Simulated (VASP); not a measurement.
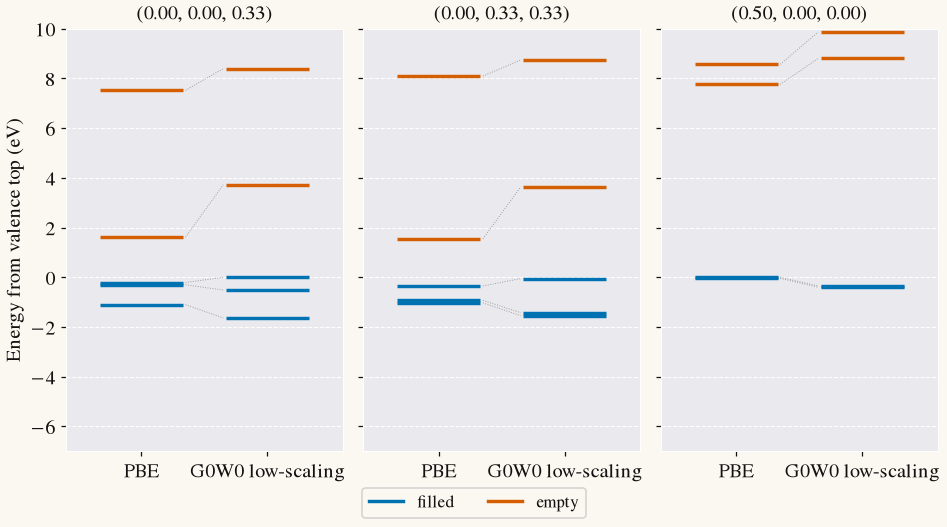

Levels at (0.00, 0.00, 0.33), (0.00, 0.33, 0.33) and (0.50, 0.00, 0.00) in PBE and in G0W0 low-scaling, each set counted from its own valence top.

System: HBr, space group P1, close to Fmm2, 2 atoms in the cell; a = 3.35 Å, b = 4.37 Å, c = 4.57 Å, α = 81.92°, β = 68.49°, γ = 67.45°. Starting point: PBE, VASP PAW PBE potentials, release 64 (Br_GW, H_GW), no spin polarisation, no spin-orbit coupling, 4×3×3 k mesh, 450 eV cutoff, Gaussian smearing of 0.01 eV (VASP). Many-body step: G0W0 low-scaling with cutoff of the response function 100 eV, frequency points 12, empty bands 76 and GW iterations 1.

Question: By how much does the gap open?

Answer: Over the k points that were corrected, the smallest gap goes from 1.55 eV in PBE ((0.50, 0.00, 0.00) to (0.00, 0.33, 0.33)) to 3.64 eV in G0W0 low-scaling ((0.00, 0.00, 0.33) to (0.00, 0.33, 0.33)), a change of +2.09 eV (+135 %).

Question: Is the correction a rigid shift of the empty levels?

Answer: Counted from the valence top, the lowest empty level moves by +2.11 eV at (0.00, 0.00, 0.33), +2.09 eV at (0.00, 0.33, 0.33) and +1.04 eV at (0.50, 0.00, 0.00); over the 19 points that were corrected the shifts run from +1.04 to +2.21 eV: a spread of 1.17 eV on a mean of 1.71 eV, so one scissor shift doesn't describe them. The top filled level also moves against the valence top, by −0.46 eV at (−0.25, 0.33, 0.33).

Question: What are the quasiparticle weights at the band edges?

Answer: The quasiparticle weight (renormalisation factor) lies between 0.62 and 0.78 for the top filled and first empty levels.

| k point | PBE direct gap (eV) | G0W0 low-scaling direct gap (eV) |
| --- | --- | --- |
| (0.00, 0.00, 0.33) | 1.82 | 3.72 |
| (0.00, 0.33, 0.33) | 1.90 | 3.69 |
| (0.50, 0.00, 0.00) | 7.76 | 9.15 |

The k mesh is coarse (spacing up to 0.54 Å⁻¹), so the values aren't converged. Bands, screening cutoff and mesh are small and nothing is extrapolated, so the quasiparticle values aren't converged. An odd mesh through Γ misses points on the zone boundary, where band edges often lie. Spin-orbit coupling is left out, which matters for Br. The cell comes from a database of computed structures, and whether it is the stable form of this composition wasn't checked.

Cost: the VASP run behind this (2 atoms in its input) took 41 min of wall time on one MPI rank of Intel Xeon Platinum 8488C (Sapphire Rapids). Command: `mpirun -np 1 vasp_std > vasp.out`. The host was shared with other jobs.
